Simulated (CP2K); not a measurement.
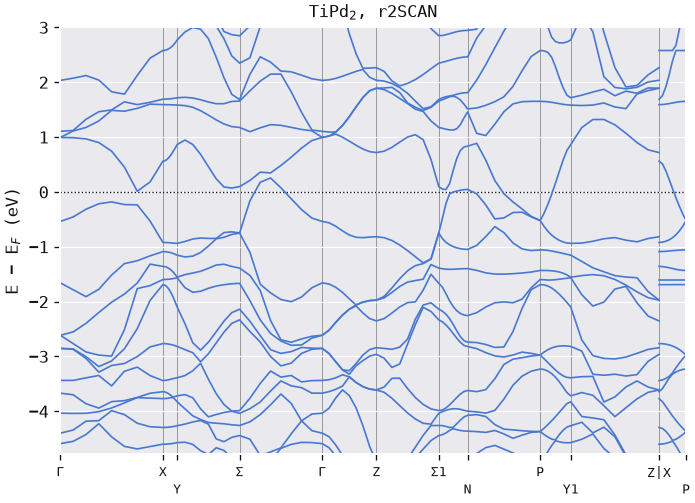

Band structure. Energies are counted from the Fermi level.

Q: Which Bravais lattice do the labels of the path belong to?

A: A body-centred tetragonal lattice: the path Γ–X–Y–Σ–Γ–Z–Σ1–N–P–Y1–Z|X–P runs through the special points of its Brillouin zone.

System: TiPd$_{2}$, space group I4/mmm (No. 139), 3 atoms in the primitive cell.

```cif
data_structure
_symmetry_space_group_name_H-M 'I4/mmm'
_symmetry_Int_Tables_number 139
_cell_length_a 3.2748
_cell_length_b 3.2748
_cell_length_c 8.7765
_cell_angle_alpha 90.000
_cell_angle_beta 90.000
_cell_angle_gamma 90.000
_cell_volume 94.12
loop_
_atom_site_label
_atom_site_type_symbol
_atom_site_symmetry_multiplicity
_atom_site_Wyckoff_symbol
_atom_site_fract_x
_atom_site_fract_y
_atom_site_fract_z
_atom_site_occupancy
Pd1 Pd 4 e 0.00000 0.00000 0.34313 1
Ti1 Ti 2 a 0.00000 0.00000 0.00000 1
```

Computed with CP2K 2026.2: r2SCAN, POTENTIAL_UZH Pd GTH-SCAN-q18, Ti GTH-SCAN-q12; TZVP-MOLOPT-SCAN-GTH basis, no spin polarisation, no spin-orbit coupling, 11×11×11 k mesh, Fermi-Dirac smearing of 0.01 eV.

Q: Metal, semiconductor or insulator?

A: A metal: bands cross the Fermi level along this path.

Q: Which levels at Σ1 lie nearest to the Fermi level?

A: At Σ1 the nearest levels lie 0.75 eV below and 0.10 eV above the Fermi level.

The basis of atomic orbitals isn't converged, which shifts gaps and empty levels. The k mesh is thin for a metal, so its Fermi level is uncertain. The cell comes from a database of computed structures, and whether it is the stable form of this composition wasn't checked. Bands are joined in order of energy, so crossings between the computed points show as kinks or gaps. In reduced coordinates of the cell that was run, X is (0, 0, 0.5), Y is (−0.07, 0.07, 0.5), Σ is (−0.285, 0.285, 0.285), Z is (0.5, 0.5, −0.5), Σ1 is (0.285, 0.715, −0.285), N is (0, 0.5, 0), P is (0.25, 0.25, 0.25) and Y1 is (0.5, 0.5, −0.07).

The r2SCAN band structure behind this (3 atoms in its input) took 9.9 min (wall time) on one thread of Arm Neoverse V2. Launch command: `OMP_NUM_THREADS=1 cp2k.psmp -i tipd2_bands.inp -o tipd2_bands.out`. The host was shared with other jobs, which can slow a run.
